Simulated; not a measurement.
# Magnetic order in a calculation of CoH

CoH (space group Fm3̄m, No. 225). Collinear spins, r²SCAN. Red arrows stand for moments up, blue ones for moments down; the arrows' direction in space is only a way to draw them. Other atoms are drawn small. Thin lines mark a cell that repeats in the calculation.

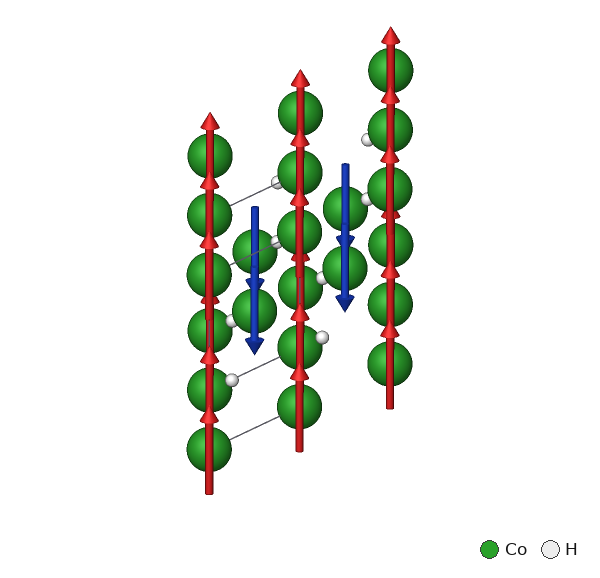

The Co atoms carry 1.49 μB each, as the program attributes them to the atoms. Counted once each, as many moments point up as down, so the order is antiferromagnetic; the picture shows some atoms more than once. Seen from any one Co atom, of the 12 Co at 2.61 Å, 6 are parallel and 6 antiparallel; all six Co at 3.69 Å are antiparallel; of the 24 Co at 4.51 Å, 12 are parallel and 12 antiparallel. One run doesn't tell whether another order has a lower energy.

Measured cost: 79 s on 2 threads of Arm Neoverse N1, shared host (SCF, r2SCAN, spin-polarised, CoH, 4 atoms, k-mesh 18×18×9, cutoff 500 eV).
